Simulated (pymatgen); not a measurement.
# Neutron powder lines of La₂InNi₂

La₂InNi₂ (space group P4/mbm, No. 127), a = 7.586 Å and c = 3.851 Å (computed by DFT). The neutron powder pattern was calculated from the crystal structure from 2° to 45° for neutrons of 1 Å (kinematic theory, the nuclei alone scatter, the atoms at rest). Lines under 0.5 % of the strongest are left out.

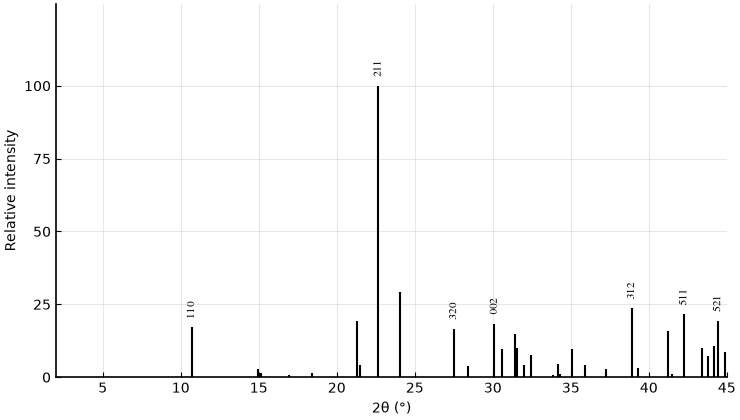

(211) dominates at 2θ = 22.65° (d = 2.546 Å). The next strongest, (310) at 24.06°, reaches 29 % of it. (211) gathers 16 equivalent planes, which helps it to its height in a powder. Towards low angles the pattern ends with (110) at 10.70°, from planes 5.364 Å apart.

The run (pymatgen, neutron powder pattern, La2InNi2) took 1.2 s on 1 thread of Arm Neoverse V2, shared host.
